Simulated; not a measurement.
# Infrared and Raman lines of BP

BP in the hexagonal space group P6₃mc; a = 3.158 Å and c = 5.241 Å. Zone-centre modes computed with LDA by linear response, at the computed lattice constants. Each line is drawn with a width of 10 cm⁻¹, chosen for the plot; the lines are those of transverse modes, and the longitudinal ones of polar modes lie higher.

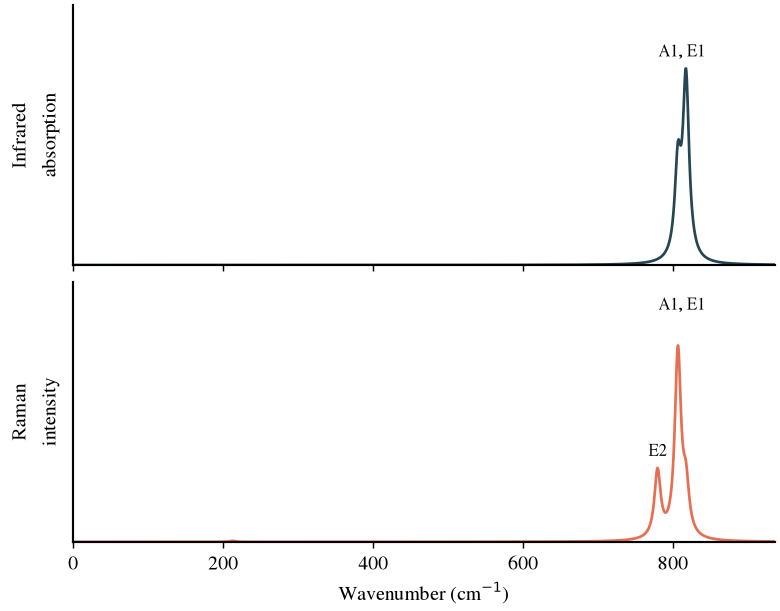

Of the 12 modes at the zone centre three are acoustic. The other 9 lie at six frequencies. The strongest infrared line is the E1 one at 817.8 cm⁻¹. The strongest Raman line is the A1 one at 807.1 cm⁻¹. The crystal lacks a centre of inversion, which lets modes appear in both spectra: 807 and 818 cm⁻¹. The modes at 519 and 775 cm⁻¹ have next to no strength in either spectrum.

BP normally takes another structure (F4̄3m).

Cost of the run (DFPT phonons and Raman tensors, LDA, BP, 4 atoms, k-mesh 9×9×6, cutoff 420 eV): 43 s of wall time on 4 threads of Intel Xeon Platinum 8488C (Sapphire Rapids), shared host.
